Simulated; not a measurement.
# Phonons of MgS

Niningerite (MgS), cubic, space group Fm3̄m (No. 225); a = 5.230 Å. The phonons were computed with PBE from force constants that density-functional perturbation theory gave on 4 × 4 × 4 wavevectors (a plane-wave cutoff of 420 eV and 8 × 8 × 8 k-points), at the computed lattice constants. The density of states beside it is slightly smoothed.

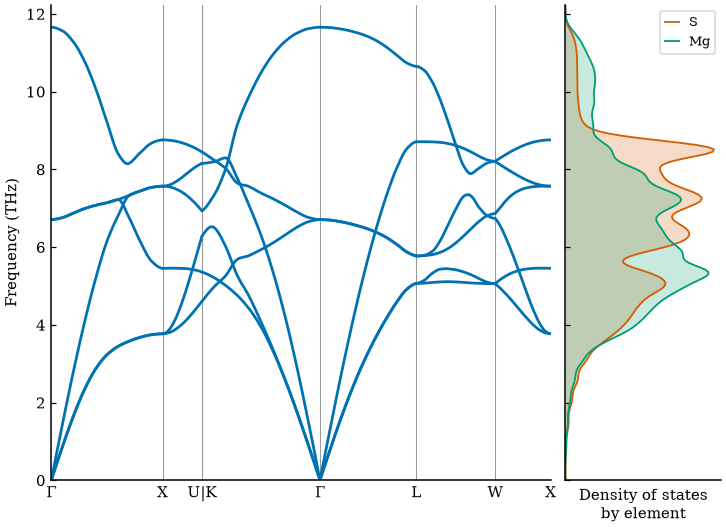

Half of the modes lie below 6.45 THz. Along Γ–X, for example, the two lowest branches coincide: they are the transverse acoustic pair, which reaches 3.77 THz at X. With these modes the heat capacity at 300 K is 91 % of the Dulong–Petit value. The zero-point energy comes to 40.3 meV per atom. Close to Γ the long-range electric field of the longitudinal optical vibrations matters: towards X the highest mode starts at 11.66 THz, while without that field no zone-centre mode would lie above 6.71 THz.

Cost of the run (DFPT phonons, PBE, MgS, 2 atoms, k-mesh 8×8×8, cutoff 420 eV, q-mesh 4×4×4): 50 s of wall time on 4 threads of Arm Neoverse V1, shared host.
